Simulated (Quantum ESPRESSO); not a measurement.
# Angle-resolved view of monolayer BaBiClO2, part 10 of 11

How far below the vacuum do the levels of monolayer BaBiClO2 lie, and where along the normal do they sit?

Quantum ESPRESSO 7.5; DFT, PBEsol, plane waves, norm-conserving PseudoDojo pseudopotentials, scalar-relativistic (the session's first sound run).

So far. Step 10 (With spin–orbit coupling): On this path the gap is indirect, 1.13 eV, with the valence top at M and the conduction bottom between M and Γ. The least direct gap is 1.50 eV. Step 12 (Constant-energy maps): In the map at -0.30 eV the intensity peaks 0.29 Å⁻¹ from the map's centre (the map runs past the first zone), and 26 % of the points pass 30 % of that peak; the grid step of 0.08 Å⁻¹ is coarse against sharp contours.

## Step 13: Another try: self-consistent run

In this try the input is made faulty on purpose, to show what that does.

This step: DFT, PBEsol, plane waves, norm-conserving PseudoDojo pseudopotentials, scalar-relativistic; changed: ecutrho = 168.0 (Quantum ESPRESSO 7.5).

Input file scf.in:

```
&control
  calculation = 'scf'
  prefix = 'pes'
  outdir = './tmp'
  pseudo_dir = './pp'
  tprnfor = .true.
  tefield = .true.
  dipfield = .true.
/
&system
  ibrav = 0
  nat = 5
  ntyp = 4
  ecutwfc = 84.0
  ecutrho = 168.0
  occupations = 'smearing'
  nbnd = 30
  smearing = 'fd'
  degauss = 0.00147
  edir = 3
  emaxpos = 0.98
  eopreg = 0.04
  eamp = 0.0
/
&electrons
  conv_thr = 5e-09
  mixing_beta = 0.3
  electron_maxstep = 100
  mixing_mode = 'local-TF'
/
ATOMIC_SPECIES
Cl 35.4500 Cl.upf
Ba 137.3270 Ba.upf
O 15.9990 O.upf
Bi 208.9804 Bi.upf
CELL_PARAMETERS angstrom
 4.096523760 0.000000000 0.000000000
 0.000000000 4.096523760 0.000000000
 0.000000000 0.000000000 19.255402680
ATOMIC_POSITIONS crystal
Cl -0.000000010 -0.000000020 0.591042410
Ba 0.500000000 0.500000000 0.530421640
O 0.500000000 0.000000010 0.441551590
O 0.000000010 0.500000010 0.441551600
Bi 0.000000000 0.000000000 0.398331830
K_POINTS automatic
6 6 1 0 0 0
```

Launch:

```sh
$ OMP_NUM_THREADS=1 mpirun -n 8 pw.x -nk 4 -in scf.in > scf.out
```

Log:

```text
[banner, memory and clock lines left out]
Program PWSCF v.7.5 starts

          URL

     Presently no symmetry can be used with electric field

     Message from routine set_cutoff:
     ecutrho < 4*ecutwfc, are you sure?

     bravais-lattice index     =            0
     lattice parameter (alat)  =       7.7413  a.u.
     unit-cell volume          =    2180.6209 (a.u.)^3
     number of atoms/cell      =            5
     number of atomic types    =            4
     number of electrons       =        44.00
     number of Kohn-Sham states=           30
     kinetic-energy cutoff     =      84.0000  Ry
     charge density cutoff     =     168.0000  Ry
     scf convergence threshold =      5.0E-09
     mixing beta               =       0.3000
     number of iterations used =            8  local-TF  mixing
     Exchange-correlation= PBESOL
                           (   1   4  10   8   0   0   0)

     celldm(1)=   7.741308  celldm(2)=   0.000000  celldm(3)=   0.000000
     celldm(4)=   0.000000  celldm(5)=   0.000000  celldm(6)=   0.000000

     crystal axes: (cart. coord. in units of alat)
               a(1) = (   1.000000   0.000000   0.000000 )
               a(2) = (   0.000000   1.000000   0.000000 )
               a(3) = (   0.000000   0.000000   4.700425 )

     reciprocal axes: (cart. coord. in units 2 pi/alat)
               b(1) = (  1.000000  0.000000  0.000000 )
               b(2) = (  0.000000  1.000000  0.000000 )
               b(3) = (  0.000000  0.000000  0.212747 )

     PseudoPot. # 1 for Cl read from file:
     ./pp/Cl.upf
     Pseudo is Norm-conserving + core correction, Zval =  7.0
     Generated using ONCVPSP code by D. R. Hamann
     Using radial grid of 1028 points,  6 beta functions with:
                l(1) =   0
                l(2) =   0
                l(3) =   1
                l(4) =   1
                l(5) =   2
                l(6) =   2

     PseudoPot. # 2 for Ba read from file:
     ./pp/Ba.upf
     Pseudo is Norm-conserving + core correction, Zval = 10.0
     Generated using ONCVPSP code by D. R. Hamann
     Using radial grid of 1936 points,  6 beta functions with:
                l(1) =   0
                l(2) =   0
                l(3) =   1
                l(4) =   1
                l(5) =   2
                l(6) =   2

     PseudoPot. # 3 for O  read from file:
     ./pp/O.upf
     Pseudo is Norm-conserving + core correction, Zval =  6.0
     Generated using ONCVPSP code by D. R. Hamann
     Using radial grid of  936 points,  5 beta functions with:
                l(1) =   0
                l(2) =   0
                l(3) =   1
                l(4) =   1
                l(5) =   2

     PseudoPot. # 4 for Bi read from file:
     ./pp/Bi.upf
     Pseudo is Norm-conserving + core correction, Zval = 15.0
     Generated using ONCVPSP code by D. R. Hamann
     Using radial grid of 1472 points,  6 beta functions with:
                l(1) =   0
                l(2) =   0
                l(3) =   1
                l(4) =   1
                l(5) =   2
                l(6) =   2

     atomic species   valence    mass     pseudopotential
     Cl                7.00    35.45000     Cl( 1.00)
     Ba               10.00   137.32700     Ba( 1.00)
     O                 6.00    15.99900     O ( 1.00)
     Bi               15.00   208.98040     Bi( 1.00)

     No symmetry found

   Cartesian axes

     site n.     atom                  positions (alat units)
         1        Cl     tau(   1) = (  -0.0000000  -0.0000000   2.7781505  )
         2        Ba     tau(   2) = (   0.5000000   0.5000000   2.4932071  )
         3        O      tau(   3) = (   0.5000000   0.0000000   2.0754801  )
         4        O      tau(   4) = (   0.0000000   0.5000000   2.0754802  )
         5        Bi     tau(   5) = (   0.0000000   0.0000000   1.8723289  )

     number of k points=    20  Fermi-Dirac smearing, width (Ry)=  0.0015
                       cart. coord. in units 2pi/alat
        k(    1) = (   0.0000000   0.0000000   0.0000000), wk =   0.0555556
        k(    2) = (   0.0000000   0.1666667   0.0000000), wk =   0.1111111
        k(    3) = (   0.0000000   0.3333333   0.0000000), wk =   0.1111111
        k(    4) = (   0.0000000  -0.5000000   0.0000000), wk =   0.0555556
        k(    5) = (   0.1666667   0.0000000   0.0000000), wk =   0.1111111
        k(    6) = (   0.1666667   0.1666667   0.0000000), wk =   0.1111111
        k(    7) = (   0.1666667   0.3333333   0.0000000), wk =   0.1111111
        k(    8) = (   0.1666667  -0.5000000   0.0000000), wk =   0.1111111
        k(    9) = (   0.1666667  -0.3333333   0.0000000), wk =   0.1111111
        k(   10) = (   0.1666667  -0.1666667   0.0000000), wk =   0.1111111
        k(   11) = (   0.3333333   0.0000000   0.0000000), wk =   0.1111111
        k(   12) = (   0.3333333   0.1666667   0.0000000), wk =   0.1111111
        k(   13) = (   0.3333333   0.3333333   0.0000000), wk =   0.1111111
        k(   14) = (   0.3333333  -0.5000000   0.0000000), wk =   0.1111111
        k(   15) = (   0.3333333  -0.3333333   0.0000000), wk =   0.1111111
        k(   16) = (   0.3333333  -0.1666667   0.0000000), wk =   0.1111111
        k(   17) = (  -0.5000000   0.0000000   0.0000000), wk =   0.0555556
        k(   18) = (  -0.5000000   0.1666667   0.0000000), wk =   0.1111111
        k(   19) = (  -0.5000000   0.3333333   0.0000000), wk =   0.1111111
        k(   20) = (  -0.5000000  -0.5000000   0.0000000), wk =   0.0555556

     Dense  grid:    80135 G-vectors     FFT dimensions: (  32,  32, 160)

     Check: negative core charge=   -0.000097

     Initial potential from superposition of free atoms

     starting charge      43.9840, renormalised to      44.0000

     negative rho (up, down):  2.896E-03 0.000E+00

     Adding external electric field

     Computed dipole along edir(3) :
        Dipole                0.0311 Ry au,          0.0791 Debye
        Dipole field          0.0002 Ry au,

        Potential amp.       -0.0125 Ry
        Total length         34.9319 bohr

     Starting wfcs are   26 randomized atomic wfcs +    4 random wfcs

     per-process dynamical memory:    77.8 Mb

     Self-consistent Calculation

     iteration #  1     ecut=    84.00 Ry     beta= 0.30
     Davidson diagonalization with overlap
     ethr =  1.00E-02,  avg # of iterations =  5.5

     negative rho (up, down):  1.122E-03 0.000E+00

     Adding external electric field

     Computed dipole along edir(3) :
        Dipole                0.0161 Ry au,          0.0409 Debye
[...]
negative rho (up, down):  2.930E-03 0.000E+00

     Adding external electric field

     Computed dipole along edir(3) :
        Dipole               -0.4161 Ry au,         -1.0577 Debye
        Dipole field         -0.0024 Ry au,

        Potential amp.        0.1675 Ry
        Total length         34.9319 bohr

     total energy              =    -319.07861516 Ry
     estimated scf accuracy    <       0.00000003 Ry

     iteration # 23     ecut=    84.00 Ry     beta= 0.30
     Davidson diagonalization with overlap
     ethr =  6.98E-11,  avg # of iterations =  2.0

     negative rho (up, down):  2.935E-03 0.000E+00

     Adding external electric field

     Computed dipole along edir(3) :
        Dipole               -0.4161 Ry au,         -1.0576 Debye
        Dipole field         -0.0024 Ry au,

        Potential amp.        0.1675 Ry
        Total length         34.9319 bohr

     total energy              =    -319.07861518 Ry
     estimated scf accuracy    <       0.00000001 Ry

     iteration # 24     ecut=    84.00 Ry     beta= 0.30
     Davidson diagonalization with overlap
     ethr =  2.67E-11,  avg # of iterations =  2.0

     negative rho (up, down):  2.946E-03 0.000E+00

     Adding external electric field

     Computed dipole along edir(3) :
        Dipole               -0.4162 Ry au,         -1.0578 Debye
        Dipole field         -0.0024 Ry au,

        Potential amp.        0.1675 Ry
        Total length         34.9319 bohr

     total energy              =    -319.07861528 Ry
     estimated scf accuracy    <          6.1E-09 Ry

     iteration # 25     ecut=    84.00 Ry     beta= 0.30
     Davidson diagonalization with overlap
     ethr =  1.39E-11,  avg # of iterations =  2.0

     negative rho (up, down):  2.954E-03 0.000E+00

     Adding external electric field

     Computed dipole along edir(3) :
        Dipole               -0.4161 Ry au,         -1.0577 Debye
        Dipole field         -0.0024 Ry au,

        Potential amp.        0.1675 Ry
        Total length         34.9319 bohr

     End of self-consistent calculation

          k = 0.0000 0.0000 0.0000 ( 28331 PWs)   bands (ev):

   -26.2339 -23.3531 -23.2751 -23.2180 -23.2180 -23.0380 -18.6432 -16.5083
   -14.7018 -11.3667 -11.3667 -11.1779  -8.8310  -5.3567  -5.3567  -3.5624
    -2.7203  -2.7203  -2.6763  -1.8790  -1.8500  -1.8500  -0.2274   1.6766
     3.2136   3.5696   3.6618   4.7272   4.9579   4.9579

          k = 0.0000 0.1667 0.0000 ( 28353 PWs)   bands (ev):

   -26.2172 -23.3367 -23.2734 -23.2176 -23.2166 -23.0409 -18.5269 -16.6622
   -14.7422 -11.3593 -11.3350 -11.2036  -9.2017  -5.2848  -5.2207  -3.3296
    -2.8732  -2.8131  -2.6512  -2.1258  -1.9775  -1.5865   0.1927   1.8904
     3.1274   3.7459   3.8929   4.4568   4.9428   4.9681

          k = 0.0000 0.3333 0.0000 ( 28366 PWs)   bands (ev):

   -26.1835 -23.3116 -23.2771 -23.2169 -23.1988 -23.0466 -18.1991 -17.0722
   -14.8108 -11.3886 -11.2700 -11.2068  -9.8405  -5.1377  -4.7315  -3.3823
    -3.1162  -2.9461  -2.6429  -2.2863  -2.1788  -1.5044   1.3897   2.1796
     2.8982   4.3302   4.3390   4.9950   5.1084   5.1175

          k = 0.0000-0.5000 0.0000 ( 28362 PWs)   bands (ev):

   -26.1664 -23.2998 -23.2853 -23.2166 -23.1828 -23.0494 -17.8527 -17.4615
   -14.8424 -11.3358 -11.2793 -11.2365 -10.1158  -5.0644  -4.1231  -3.7947
    -3.4189  -2.9547  -2.5373  -2.4977  -2.1278  -1.5121   2.0078   2.2726
     3.8261   3.8421   4.4045   4.9912   5.2700   5.3093

          k = 0.1667 0.0000 0.0000 ( 28353 PWs)   bands (ev):

   -26.2172 -23.3367 -23.2734 -23.2176 -23.2166 -23.0409 -18.5269 -16.6622
   -14.7422 -11.3593 -11.3350 -11.2036  -9.2017  -5.2848  -5.2208  -3.3296
    -2.8732  -2.8131  -2.6512  -2.1258  -1.9775  -1.5865   0.1927   1.8904
     3.1274   3.7459   3.8929   4.4568   4.9429   4.9681

          k = 0.1667 0.1667 0.0000 ( 28350 PWs)   bands (ev):

   -26.2010 -23.3212 -23.2721 -23.2227 -23.2080 -23.0438 -18.4173 -16.7841
[...]
3.0794   3.9506   3.9863   4.3723   4.9505   4.9967

          k = 0.1667 0.3333 0.0000 ( 28327 PWs)   bands (ev):

[...]
3.1336   4.0583   4.4647   4.8171   5.2924   5.4707

          k = 0.1667-0.5000 0.0000 ( 28358 PWs)   bands (ev):

[...]
3.8352   4.0609   4.4961   4.6735   5.1913   5.4665

          k = 0.1667-0.3333 0.0000 ( 28327 PWs)   bands (ev):

[...]
3.1336   4.0583   4.4647   4.8171   5.2924   5.4707

          k = 0.1667-0.1667 0.0000 ( 28350 PWs)   bands (ev):

[...]
3.0794   3.9506   3.9863   4.3723   4.9505   4.9967

          k = 0.3333 0.0000 0.0000 ( 28366 PWs)   bands (ev):

[...]
2.8982   4.3302   4.3390   4.9950   5.1084   5.1172

          k = 0.3333 0.1667 0.0000 ( 28327 PWs)   bands (ev):

[...]
3.1336   4.0583   4.4647   4.8171   5.2924   5.4707

          k = 0.3333 0.3333 0.0000 ( 28324 PWs)   bands (ev):

[...]
3.3237   3.8756   4.8288   5.3233   5.7258   5.9921

          k = 0.3333-0.5000 0.0000 ( 28322 PWs)   bands (ev):

[...]
3.5462   4.6717   4.9206   5.3662   5.4284   5.6972

          k = 0.3333-0.3333 0.0000 ( 28324 PWs)   bands (ev):

[...]
3.3237   3.8756   4.8288   5.3233   5.7258   5.9919

          k = 0.3333-0.1667 0.0000 ( 28327 PWs)   bands (ev):

[...]
3.1336   4.0583   4.4647   4.8171   5.2921   5.4706

          k =-0.5000 0.0000 0.0000 ( 28362 PWs)   bands (ev):

[...]
3.8261   3.8421   4.4045   4.9912   5.2700   5.3093

          k =-0.5000 0.1667 0.0000 ( 28358 PWs)   bands (ev):

[...]
-14.7780 -11.5015 -11.3933 -11.2289 -10.6000  -4.8274  -3.8722  -3.5718
    -3.4305  -2.9754  -2.5029  -2.4842  -1.9311  -1.7133   2.1502   2.5549
     3.8352   4.0609   4.4961   4.6735   5.1913   5.4665

          k =-0.5000 0.3333 0.0000 ( 28322 PWs)   bands (ev):

   -26.1210 -23.2868 -23.2841 -23.2194 -23.1269 -23.0584 -17.6140 -17.5041
   -14.6395 -11.6683 -11.6587 -11.3983 -11.3711  -4.2766  -3.7001  -3.2404
    -3.0845  -2.8618  -2.8562  -2.4653  -2.1469  -1.4617   2.4899   2.9688
     3.5462   4.6717   4.9206   5.3662   5.4284   5.6972

          k =-0.5000-0.5000 0.0000 ( 28280 PWs)   bands (ev):

   -26.1056 -23.2873 -23.2873 -23.2165 -23.1033 -23.0613 -17.5204 -17.5203
   -14.5651 -11.8991 -11.6724 -11.6724 -11.4997  -3.5936  -3.4833  -3.4833
    -3.3175  -2.8841  -2.8841  -2.4453  -2.2031  -1.2790   2.7121   2.7121
     4.1808   4.9926   5.4405   5.8277   5.8277   5.8565

     the Fermi energy is    -0.6900 ev

!    total energy              =    -319.07861531 Ry
     estimated scf accuracy    <          1.6E-09 Ry
     smearing contrib. (-TS)   =      -0.00000000 Ry
     internal energy E=F+TS    =    -319.07861531 Ry

     The total energy is F=E-TS. E is the sum of the following terms:
     one-electron contribution =   -1429.92285850 Ry
     hartree contribution      =     726.68707940 Ry
     xc contribution           =     -81.75868720 Ry
     ewald contribution        =     465.91485315 Ry
     electric field correction =       0.00099784 Ry

     convergence has been achieved in  25 iterations

     negative rho (up, down):  2.954E-03 0.000E+00

     Forces acting on atoms (cartesian axes, Ry/au):

     atom    1 type  1   force =    -0.00000021   -0.00000006    0.00211652
     atom    2 type  2   force =     0.00000007   -0.00000010    0.00196001
     atom    3 type  3   force =     0.00000004    0.00000006   -0.00023317
     atom    4 type  3   force =     0.00000007   -0.00000007   -0.00023308
     atom    5 type  4   force =     0.00000004    0.00000017   -0.00361027

     Total force =     0.004633     Total SCF correction =     0.000132

     XML data file, charge density, pseudopotentials, collected wavefunctions

                                        0.00s GPU  (     623 calls)
```

It took 54 s on 8 MPI ranks of Arm Neoverse V1, shared host.

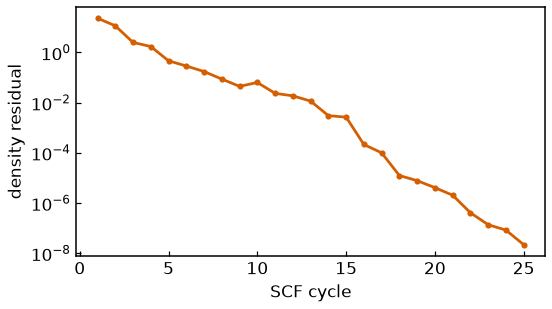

Residual by cycle in this run.

The cycle converged. A setting was moved off its sound value on purpose, so this run is a test.

The fault put into the input: a density cutoff under four times the waves' (ecutrho = 168.0).

## Step 14: Another try: planar potential

pp.x writes the bare plus Hartree potential and average.x takes its planar mean, whose flat part in the vacuum is the vacuum level.

Input file pp.in:

```
&inputpp
  prefix = 'pes'
  outdir = './tmp'
  filplot = 'v.dat'
  plot_num = 11
/
```

Input file average.in:

```
1
v.dat
1.0
400
3
3.779
```

Launch:

```sh
$ OMP_NUM_THREADS=1 pp.x -in pp.in > pp.out
$ OMP_NUM_THREADS=1 average.x < average.in > average.out
```

Log:

```text
[banner, memory and clock lines left out]
Program POST-PROC v.7.5 starts

          URL

     ./tmp/pes.save/

     IMPORTANT: XC functional enforced from input :
     Exchange-correlation= PBESOL
                           (   1   4  10   8   0   0   0)
     Any further DFT definition will be discarded
     Please, verify this is what you really want

     G-vector sticks info

     Check: negative core charge=   -0.000097

     negative rho (up, down):  2.954E-03 0.000E+00

     Adding external electric field

     Computed dipole along edir(3) :
        Dipole               -0.4161 Ry au,         -1.0577 Debye
        Dipole field         -0.0024 Ry au,

        Potential amp.        0.1675 Ry
        Total length         34.9319 bohr

     Calling punch_plot, plot_num =  11

     Adding external electric field

     Computed dipole along edir(3) :
        Dipole               -0.4161 Ry au,         -1.0577 Debye
        Dipole field         -0.0024 Ry au,

        Potential amp.        0.1675 Ry
        Total length         34.9319 bohr

     Writing data to file  v.dat
     Message from routine chdens:
     namelist plot not found or invalid, exiting
```

It took 1.6 s on 1 MPI rank.

The run finished. A setting was moved off its sound value on purpose, so it serves as a test and not as the result.

The fault put into the input: a density cutoff under four times the waves' (ecutrho = 168.0).

[end of part 10 of 11]

[Logs are printed without paths, hosts, clocks, repeated set-up lines and the standing remarks that a program may print on its own settings, such as how far it seeks lower states.]

[Hosts, paths, dates, database ids (printed as entryN), source tags and the programs' standing remarks are cut or masked in the printed files.]

[Maps of the electrostatic potential energy from the unnamed code leave out the sawtooth potential of an applied field or a dipole correction, so their vacuum need not be flat; work functions include it.]
